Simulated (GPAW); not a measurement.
# HfS2 (P-3m1): refractive index against wavelength

The refractive index of HfS2 (P-3m1) along x below the direct gap (1.92 eV on the mesh) is read from one computed spectrum, n = √(Re ε). x, y and z are the Cartesian axes of the input cell.

Cell: a, b, c = 3.640, 3.640, 6.056 Å (primitive vectors), 3 atoms.

Method: GPAW 26.7.0, PBE, RPA, k-mesh 12×12×5, local fields up to 50 eV, Lorentzian half width 0.15 eV.

Launch of the response step: `OMP_NUM_THREADS=1 python df.py`. The run took 2.4 min, its band step included, on 1 thread of Arm Neoverse V1, with other jobs on the host.

| wavelength (nm) | photon energy E (eV) | n |
| --- | --- | --- |
| 3000 | 0.413 | 2.9479 |
| 2000 | 0.620 | 2.9723 |
| 1550 | 0.800 | 3.0032 |
| 1310 | 0.946 | 3.0362 |
| 1064 | 1.165 | ? |

In the single-oscillator model n² − 1 = E₀E_d/(E₀² − E²), so 1/(n² − 1) = E₀/E_d − E²/(E₀E_d) is linear in E².

Working, on the rows shown:

| x = E² (eV²) | y = 1/(n² − 1) |
| --- | --- |
| 0.170801 | 0.130037 |
| 0.384302 | 0.127639 |
| 0.639837 | 0.124701 |
| 0.895757 | 0.121677 |

Means: x̄ = 0.52267, ȳ = 0.12601. Σ(x − x̄)(y − ȳ) = -0.003413, Σ(x − x̄)² = 0.2959. Slope = -0.003413 / 0.2959 = -0.01153; intercept = ȳ − slope · x̄ = 0.13204. Turned back into n, the line misses the rows shown by at most 0.00041.

Predict the last column of the withheld row from the fit.

At x = 1.3578 the line gives y = 0.11638, that is 3.0972. The run gave 3.1022, so the extrapolation is off by 0.005, 3 % of the range in the table.

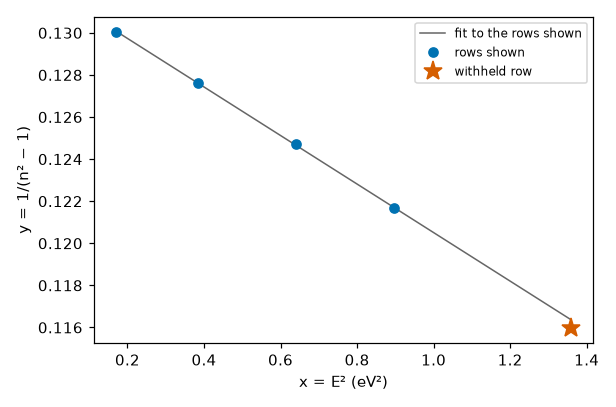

Refitted with all rows, the slope is -0.01186 and the intercept 0.13218. These give E₀ = √(intercept/−slope) = 3.34 eV and E_d = E₀/intercept = 25.3 eV; E₀ is 1.7 times the direct gap. The electronic limit at long wavelengths, without lattice vibrations, is n = √(1 + 1/intercept) = 2.927. Excitons are left out; PBE gaps are as a rule too small. The values come from a sum over the points of one k-mesh and carry its error, which grows as the direct gap shrinks. This version of GPAW has incomplete matrix elements in the optical limit, which can lower ε − 1 by up to a tenth where first-row anions or d states rule. Spin-orbit coupling is left out.
